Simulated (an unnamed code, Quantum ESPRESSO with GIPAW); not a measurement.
## Al5C3N: NMR parameters from first principles

Wanted: NMR shieldings and quadrupolar couplings for each site of Al5C3N.

Method: DFT, PBEsol, plane-wave PAW (pslibrary 1.0.0 recipes), scalar-relativistic, GIPAW; a patched development version of the program, in Quantum ESPRESSO with GIPAW 8.0dev (patched build).

**1. The structure**

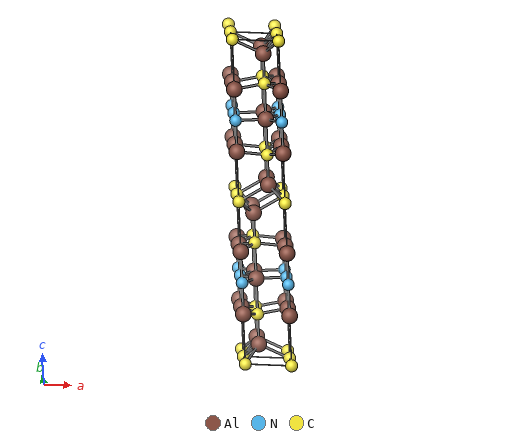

The cell as given, slightly off an axis (aluminium brown, nitrogen blue, carbon yellow). 1×2×1 cells are drawn. Bonds to atoms that aren't drawn are left out. Some periodic images of atoms are drawn too.

The cell is a computed entry of the Materials Project; it need not be the form that is stable at ambient conditions.

This structure had its atoms relaxed beforehand (DFT, PBEsol, plane-wave PAW (pslibrary 1.0.0 recipes), Quantum ESPRESSO with GIPAW), starting from the database entry, since shieldings follow bond lengths closely.

**2. Ground state**

GIPAW is a response on top of the ground state, so the wavefunctions come first. Their errors pass straight into the induced current, hence the tight threshold. No empty states are asked for: the response is solved without them. The mesh has a spacing of 0.22 Å⁻¹ at most. The PAW files were made with ld1.x from the pslibrary 1.0.0 recipes, with GIPAW reconstruction switched on.

run_scf.py

```python
from ase import Atoms
from ase.calculators.espresso import Espresso, EspressoProfile

atoms = Atoms(
    ['Al', 'Al', 'Al', 'Al', 'Al', 'Al', 'Al', 'Al', 'Al', 'Al', 'N', 'N', 'C', 'C', 'C', 'C', 'C', 'C'],
    cell=[
        [3.34566188, 0.00000000, 0.00000000],
        [-1.67283094, 2.89742818, 0.00000000],
        [0.00000000, 0.00000000, 20.97145600],
    ],
    scaled_positions=[
        [0.00000000, 0.00000000, 0.65387957],
        [-0.00000000, 0.00000000, 0.15387957],
        [0.66666667, 0.33333333, 0.54792038],
        [0.33333333, 0.66666667, 0.04792038],
        [0.66666667, 0.33333333, 0.95207962],
        [0.33333333, 0.66666667, 0.45207962],
        [-0.00000000, -0.00000000, 0.84612043],
        [0.00000000, -0.00000000, 0.34612043],
        [0.33333333, 0.66666667, 0.25000000],
        [0.66666667, 0.33333333, 0.75000000],
        [0.00000000, 0.00000000, 0.25000000],
        [-0.00000000, -0.00000000, 0.75000000],
        [-0.00000000, -0.00000000, 0.50000000],
        [-0.00000000, -0.00000000, -0.00000000],
        [0.66666667, 0.33333333, 0.85980841],
        [0.33333333, 0.66666667, 0.35980841],
        [0.33333333, 0.66666667, 0.14019159],
        [0.66666667, 0.33333333, 0.64019159],
    ],
    pbc=True,
)
atoms.calc = Espresso(
    profile=EspressoProfile(command='mpirun -np 4 pw.x -nk 4', pseudo_dir='./'),
    pseudopotentials={
        'Al': 'Al.pbesol-n-kjpaw_psl.1.0.0-gipaw.UPF',
        'N': 'N.pbesol-n-kjpaw_psl.1.0.0-gipaw.UPF',
        'C': 'C.pbesol-n-kjpaw_psl.1.0.0-gipaw.UPF',
    },
    input_data={
        'control': {'calculation': 'scf', 'prefix': 'x', 'outdir': './tmp/'},
        'system': {'ecutwfc': 55, 'ecutrho': 340, 'nbnd': 32},
        'electrons': {'conv_thr': 1.0e-10, 'mixing_beta': 0.7, 'electron_maxstep': 100},
    },
    kpts=(10, 10, 2),
    koffset=(0, 0, 0),
)
print('energy', atoms.get_potential_energy(), 'eV')
```

ASE writes espresso.pwi from it and starts pw.x, whose log goes to espresso.pwo.

Started as:

```sh
$ python run_scf.py
```

Output:

```text
Warning: card &CELL ignored
Warning: card &FCP ignored
Warning: card &RISM ignored
[...]
as large as its charge; the limit is 4.5
     Functions over the limit replaced by smooth ones with the moment of the charge, as mend_augmentation asks: 2
     This moves results (see INPUT_PW). Waves and levels in the save fit builds from 8.0dev_s219 on
     using ibrav=0 with symmetry is DISCOURAGED, use correct ibrav instead

     bravais-lattice index     =            0
     lattice parameter (alat)  =       6.3224  a.u.
     unit-cell volume          =    1371.8920 (a.u.)^3
     number of atoms/cell      =           18
     number of atomic types    =            3
     number of electrons       =        64.00
     number of Kohn-Sham states=           32
     kinetic-energy cutoff     =      55.0000  Ry
     charge density cutoff     =     340.0000  Ry
     scf convergence threshold =      1.0E-10
     mixing beta               =       0.7000
     number of iterations used =            8  plain     mixing
     Exchange-correlation= SLA-PW-PSX-PSC
                           (   1   4  10   8   0   0   0)
[...]
Al                3.00    26.98154     Al( 1.00)
     N                 5.00    14.00700     N ( 1.00)
     C                 4.00    12.01100     C ( 1.00)

     24 Sym. Ops., with inversion, found (12 have fractional translation)
[...]
number of k points=    28
[...]
Dense  grid:   145247 G-vectors     FFT dimensions: (  40,  40, 240)

     Smooth grid:    75445 G-vectors     FFT dimensions: (  30,  30, 192)

     Check: negative core charge=   -0.000002

     Initial potential from superposition of free atoms

     starting charge      63.9779, renormalised to      64.0000
     Starting wfcs are   72 randomized atomic wfcs

     Self-consistent Calculation

     iteration #  1     ecut=    55.00 Ry     beta= 0.70
     Davidson diagonalization with overlap
     ethr =  1.00E-02,  avg # of iterations =  2.0

     total energy              =    -547.81999644 Ry
     estimated scf accuracy    <       4.76182757 Ry

     iteration #  2     ecut=    55.00 Ry     beta= 0.70
     Davidson diagonalization with overlap
     ethr =  7.44E-03,  avg # of iterations =  3.1

     total energy              =    -549.29087779 Ry
     estimated scf accuracy    <       3.38814421 Ry

     iteration #  3     ecut=    55.00 Ry     beta= 0.70
     Davidson diagonalization with overlap
     ethr =  5.29E-03,  avg # of iterations =  3.9

     total energy              =    -549.79408306 Ry
     estimated scf accuracy    <       0.66869185 Ry

[...]
total energy              =    -549.92462515 Ry
[...]
iteration # 20     ecut=    55.00 Ry     beta= 0.70
     Davidson diagonalization with overlap
     ethr =  3.78E-12,  avg # of iterations =  2.1

     total energy              =    -549.92462515 Ry
     estimated scf accuracy    <          8.6E-10 Ry

     iteration # 21     ecut=    55.00 Ry     beta= 0.70
     Davidson diagonalization with overlap
     ethr =  1.34E-12,  avg # of iterations =  4.1

     End of self-consistent calculation
     [one-electron energies left out]

!    total energy              =    -549.92462515 Ry
     total all-electron energy =     -5521.004273 Ry
     estimated scf accuracy    <          3.3E-11 Ry

     The total energy is the sum of the following terms:
     one-electron contribution =      13.26879581 Ry
     hartree contribution      =      33.41707487 Ry
     xc contribution           =     -65.73906722 Ry
     ewald contribution        =    -143.28039474 Ry
     one-center paw contrib.   =    -387.59103386 Ry

     convergence has been achieved in  21 iterations
[...]
JOB DONE.
```

Elapsed: 2.7 min, on 4 MPI ranks of Arm Neoverse V1, shared host; peak memory 1.3 GiB.

It converged in 21 cycles to an estimated accuracy of 3e-11 Ry, on 28 irreducible k-points.

**3. GIPAW: job nmr**

A uniform field breaks periodicity, so gipaw.x applies it as a wave of small q and takes the limit. It solves for the first-order states, builds the induced current and gets the field at each nucleus by Biot–Savart; the PAW spheres add what the smooth waves miss near the nuclei. pawproj makes the reconstruction use the PAW data sets' own projectors.

nmr.in

```
&inputgipaw
  job = 'nmr'
  prefix = 'x'
  tmp_dir = './tmp/'
  restart_mode = 'from_scratch'
  verbosity = 'low'
  q_gipaw = 0.01
  spline_ps = .true.
  conv_threshold = 1.0d-11
  use_nmr_macroscopic_shape = .false.
  pawproj(1) = .true.
  pawproj(2) = .true.
  pawproj(3) = .true.
/
```

Started as:

```sh
$ mpirun -np 4 gipaw.x -in nmr.in > nmr.out
```

Output:

```text
[banner, memory and clock lines left out]
[a note of our patched build left out]

     Parallelizing q-star over 1 images

     IMPORTANT: XC functional enforced from input :
     Exchange-correlation= PBESOL
                           (   1   4  10   8   0   0   0)
     Any further DFT definition will be discarded
     Please, verify this is what you really want

     In N.pbesol-n-kjpaw_psl.1.0.0-gipaw.UPF the largest augmentation function (projectors 1 and 4, L = 1) is 9.4 times
     as large as its charge; the limit is 4.5
     Functions over the limit replaced by smooth ones with the moment of the charge, as in the saved run: 2

     Check: negative core charge=   -0.000002
[...]
WARNING: some symmetry operations do not permute x, y and z, so the susceptibility and the shape term are
     wrong: all shieldings move alike (in wurtzite BN nosym gave 13 and 6 ppm more at 3 and 6 points an axis).
     Run pw.x with nosym, and raise the mesh until the susceptibility stays

     alpha_pv=     32.2601 eV

     spline_ps is .false., expect some extrapolation errors

     q-space interpolation up to    66.00 Rydberg

     GIPAW job: nmr
     NMR macroscopic correction: no
[...]
Computing the magnetic susceptibility     isolve=0    ethr=  0.1000E-10
     Starting from scratch
     k-point #    1 of    28      pool #  1    cpu time:       2.0
[...]
End of magnetic susceptibility calculation

     f-sum rule (1st term):
           -63.6899         -0.0000          0.0000
            -0.0000        -63.6899          0.0000
             0.0000          0.0000        -63.6321

     f-sum rule (2nd term):
            -0.4795          0.0000          0.0000
             0.0000         -0.4795         -0.0000
             0.0000          0.0000         -0.4917

     f-sum rule (should be   -64.1209):
           -64.1693         -0.0000          0.0000
            -0.0000        -64.1693          0.0000
             0.0000          0.0000        -64.1238

[... susceptibilities left out ...]
     Contributions to the NMR chemical shifts: -------------------------------

     Macroscopic shape contribution in ppm:                    0.00
             0.0000          0.0000          0.0000
             0.0000          0.0000          0.0000
             0.0000          0.0000          0.0000

     Core contribution in ppm:

     Atom  1  Al  pos: (  0.000000  0.000000  4.098683)  core sigma:         765.91
     Atom  2  Al  pos: (  0.000000  0.000000  0.964556)  core sigma:         765.91
     Atom  3  Al  pos: (  0.500000  0.288675  3.434504)  core sigma:         765.91
     Atom  4  Al  pos: ( -0.000000  0.577350  0.300377)  core sigma:         765.91
     Atom  5  Al  pos: (  0.500000  0.288675  5.967876)  core sigma:         765.91
     Atom  6  Al  pos: ( -0.000000  0.577350  2.833750)  core sigma:         765.91
     Atom  7  Al  pos: (  0.000000  0.000000  5.303697)  core sigma:         765.91
     Atom  8  Al  pos: (  0.000000  0.000000  2.169571)  core sigma:         765.91
     Atom  9  Al  pos: ( -0.000000  0.577350  1.567063)  core sigma:         765.91
     Atom 10  Al  pos: (  0.500000  0.288675  4.701190)  core sigma:         765.91
     Atom 11  N   pos: (  0.000000  0.000000  1.567063)  core sigma:         235.22
     Atom 12  N   pos: (  0.000000  0.000000  4.701190)  core sigma:         235.22
     Atom 13  C   pos: (  0.000000  0.000000  3.134127)  core sigma:         199.99
     Atom 14  C   pos: (  0.000000  0.000000  0.000000)  core sigma:         199.99
     Atom 15  C   pos: (  0.500000  0.288675  5.389497)  core sigma:         199.99
     Atom 16  C   pos: ( -0.000000  0.577350  2.255370)  core sigma:         199.99
     Atom 17  C   pos: ( -0.000000  0.577350  0.878756)  core sigma:         199.99
     Atom 18  C   pos: (  0.500000  0.288675  4.012883)  core sigma:         199.99

     Bare contribution in ppm:

     Atom  1  Al  pos: (  0.000000  0.000000  4.098683)  bare sigma:         -19.72
[...]
Atom  2  Al  pos: (  0.000000  0.000000  0.964556)  bare sigma:         -19.72
[...]
Atom  3  Al  pos: (  0.500000  0.288675  3.434504)  bare sigma:         -18.88
[...]
Atom  4  Al  pos: ( -0.000000  0.577350  0.300377)  bare sigma:         -18.88
[...]
Atom  5  Al  pos: (  0.500000  0.288675  5.967876)  bare sigma:         -18.88
[...]
Atom  6  Al  pos: ( -0.000000  0.577350  2.833750)  bare sigma:         -18.88
[...]
Atom  7  Al  pos: (  0.000000  0.000000  5.303697)  bare sigma:         -19.72
[...]
Atom  8  Al  pos: (  0.000000  0.000000  2.169571)  bare sigma:         -19.72
[...]
Atom  9  Al  pos: ( -0.000000  0.577350  1.567063)  bare sigma:         -18.23
[...]
Atom 10  Al  pos: (  0.500000  0.288675  4.701190)  bare sigma:         -18.23
[...]
Atom 11  N   pos: (  0.000000  0.000000  1.567063)  bare sigma:           8.09
[...]
Atom 12  N   pos: (  0.000000  0.000000  4.701190)  bare sigma:           8.09
[...]
Atom 13  C   pos: (  0.000000  0.000000  3.134127)  bare sigma:         -26.57
[...]
Atom 11  N   pos: (  0.000000  0.000000  1.567063)  para_oo sigma:          -0.24
[...]
Atom 12  N   pos: (  0.000000  0.000000  4.701190)  para_oo sigma:          -0.24
[...]
Atom 13  C   pos: (  0.000000  0.000000  3.134127)  para_oo sigma:          -0.11
[...]
Atom 14  C   pos: (  0.000000  0.000000  0.000000)  para_oo sigma:          -0.11
[...]
Atom 15  C   pos: (  0.500000  0.288675  5.389497)  para_oo sigma:          -0.23
[...]
Atom 16  C   pos: ( -0.000000  0.577350  2.255370)  para_oo sigma:          -0.23
[...]
Atom 17  C   pos: ( -0.000000  0.577350  0.878756)  para_oo sigma:          -0.23
[...]
Atom 18  C   pos: (  0.500000  0.288675  4.012883)  para_oo sigma:          -0.23
[...]
Paramagnetic US L_R Q_R contribution in ppm:

     Atom  1  Al  pos: (  0.000000  0.000000  4.098683)  para_lq sigma:           5.71
[...]
Atom  2  Al  pos: (  0.000000  0.000000  0.964556)  para_lq sigma:           5.71
[...]
Atom  3  Al  pos: (  0.500000  0.288675  3.434504)  para_lq sigma:           4.94
[...]
Atom  4  Al  pos: ( -0.000000  0.577350  0.300377)  para_lq sigma:           4.94
[...]
Atom  5  Al  pos: (  0.500000  0.288675  5.967876)  para_lq sigma:           4.94
[...]
Atom  6  Al  pos: ( -0.000000  0.577350  2.833750)  para_lq sigma:           4.94
[...]
Atom  7  Al  pos: (  0.000000  0.000000  5.303697)  para_lq sigma:           5.71
[...]
Atom  8  Al  pos: (  0.000000  0.000000  2.169571)  para_lq sigma:           5.71
[...]
Atom  9  Al  pos: ( -0.000000  0.577350  1.567063)  para_lq sigma:           3.12
[...]
Atom 10  Al  pos: (  0.500000  0.288675  4.701190)  para_lq sigma:           3.12
[...]
Atom 11  N   pos: (  0.000000  0.000000  1.567063)  para_lq sigma:         -51.69
[...]
Atom 12  N   pos: (  0.000000  0.000000  4.701190)  para_lq sigma:         -51.69
[...]
Atom 13  C   pos: (  0.000000  0.000000  3.134127)  para_lq sigma:         -24.76
[...]
Atom 14  C   pos: (  0.000000  0.000000  0.000000)  para_lq sigma:         -24.76
[...]
Atom 15  C   pos: (  0.500000  0.288675  5.389497)  para_lq sigma:         -25.48
[...]
Atom 16  C   pos: ( -0.000000  0.577350  2.255370)  para_lq sigma:         -25.48
[...]
Atom 17  C   pos: ( -0.000000  0.577350  0.878756)  para_lq sigma:         -25.48
[...]
Atom 18  C   pos: (  0.500000  0.288675  4.012883)  para_lq sigma:         -25.48
[...]
Total NMR chemical shifts in ppm: ---------------------------------------
     (adopting the Simpson convention for anisotropy and asymmetry)-----------

     Atom  1  Al  pos: (  0.000000  0.000000  4.098683)  Total sigma:         437.57
           459.5565         -0.0000          0.0000
            -0.0000        459.5565          0.0000
            -0.0000          0.0000        393.6031

     Al      1    anisotropy:    -65.95    eta:    0.0000
[...]
Atom  2  Al  pos: (  0.000000  0.000000  0.964556)  Total sigma:         437.57
[... its tensor is left out ...]
     Atom  3  Al  pos: (  0.500000  0.288675  3.434504)  Total sigma:         457.46
           422.3629         -0.0000         -0.0000
            -0.0000        422.3629          0.0000
            -0.0000          0.0000        527.6581

     Al      3    anisotropy:    105.30    eta:    0.0000
[...]
Atom  4  Al  pos: ( -0.000000  0.577350  0.300377)  Total sigma:         457.46
[... its tensor is left out ...]
     Atom  5  Al  pos: (  0.500000  0.288675  5.967876)  Total sigma:         457.46
[... its tensor is left out ...]
     Atom  6  Al  pos: ( -0.000000  0.577350  2.833750)  Total sigma:         457.46
[... its tensor is left out ...]
     Atom  7  Al  pos: (  0.000000  0.000000  5.303697)  Total sigma:         437.57
[... its tensor is left out ...]
     Atom  8  Al  pos: (  0.000000  0.000000  2.169571)  Total sigma:         437.57
[... its tensor is left out ...]
     Atom  9  Al  pos: ( -0.000000  0.577350  1.567063)  Total sigma:         514.93
           563.3127         -0.0000         -0.0000
            -0.0000        563.3127          0.0000
            -0.0000          0.0000        418.1681

     Al      9    anisotropy:   -145.14    eta:    0.0000
[...]
Atom 10  Al  pos: (  0.500000  0.288675  4.701190)  Total sigma:         514.93
[... its tensor is left out ...]
     Atom 11  N   pos: (  0.000000  0.000000  1.567063)  Total sigma:         121.72
           134.5014         -0.0000          0.0000
            -0.0000        134.5014         -0.0000
            -0.0000         -0.0000         96.1700

     N      11    anisotropy:    -38.33    eta:    0.0000
[...]
Atom 12  N   pos: (  0.000000  0.000000  4.701190)  Total sigma:         121.72
[... its tensor is left out ...]
     Atom 13  C   pos: (  0.000000  0.000000  3.134127)  Total sigma:          97.08
            84.4597          0.0000          0.0000
             0.0000         84.4597          0.0000
             0.0000          0.0000        122.3348

     C      13    anisotropy:     37.88    eta:    0.0000
[...]
Atom 14  C   pos: (  0.000000  0.000000  0.000000)  Total sigma:          97.08
[... its tensor is left out ...]
     Atom 15  C   pos: (  0.500000  0.288675  5.389497)  Total sigma:          97.28
            89.2148         -0.0000          0.0000
            -0.0000         89.2148         -0.0000
             0.0000         -0.0000        113.4114

     C      15    anisotropy:     24.20    eta:    0.0000
[...]
Atom 16  C   pos: ( -0.000000  0.577350  2.255370)  Total sigma:          97.28
[... its tensor is left out ...]
     Atom 17  C   pos: ( -0.000000  0.577350  0.878756)  Total sigma:          97.28
[... its tensor is left out ...]
     Atom 18  C   pos: (  0.500000  0.288675  4.012883)  Total sigma:          97.28
[... its tensor is left out ...]
```

It took 30 min on 4 MPI ranks; peak memory 0.72 GiB.

The f-sum rule is met to 0.048 of 64.1 (0.08 %). Converged shieldings require that this miss be small, but a small miss does not prove them. gipaw.x warns that with these symmetry operations the susceptibility and the shape term are unreliable; the other terms are not touched. This build smooths some augmentation functions of the files as it reads them, which, it says, moves results; by how much was not measured here.

From the symmetric part of each tensor, with principal values σ11 ≤ σ22 ≤ σ33: σ_iso is their mean, the span is σ33 − σ11 and the skew 3(σ_iso − σ22)/span. (gipaw.x prints an anisotropy in another convention.)

| site | atom no. | atoms in cell | σ_iso (ppm) | span (ppm) | skew |
| --- | --- | --- | --- | --- | --- |
| Al(1) | 1 | 4 | 437.6 | 66.0 | -1.00 |
| Al(2) | 3 | 4 | 457.5 | 105.3 | 1.00 |
| Al(3) | 9 | 2 | 514.9 | 145.1 | -1.00 |
| N | 11 | 2 | 121.7 | 38.3 | -1.00 |
| C(1) | 13 | 2 | 97.1 | 37.9 | 1.00 |
| C(2) | 15 | 4 | 97.3 | 24.2 | 1.00 |

The macroscopic shape term is switched off. Differences within the crystal don't depend on it, but shieldings of different compounds can't be compared to better than a few ppm without it.

An axis of order three or more runs through Al(1), Al(2), Al(3), N, C(1) and C(2), so two principal values coincide and the skew is ±1. In this run the largest span is that of Al(3) (site symmetry -6m2), with principal values 418.2, 563.3 and 563.3 ppm.

[end of part 1 of 2]

[Banner, clock, file and message-heading lines were taken out of the pw.x and gipaw.x logs.]

[Logs are printed without paths, hosts, clocks, repeated set-up lines and the standing remarks that a program may print on its own settings, such as how far it seeks lower states.]

[Hosts, paths, dates, database ids (printed as entryN), source tags and the programs' standing remarks are cut or masked in the printed files.]

[Where no reference line passes its bar on scatter, no shift is given, so a measured shift of this compound may stand uncompared.]
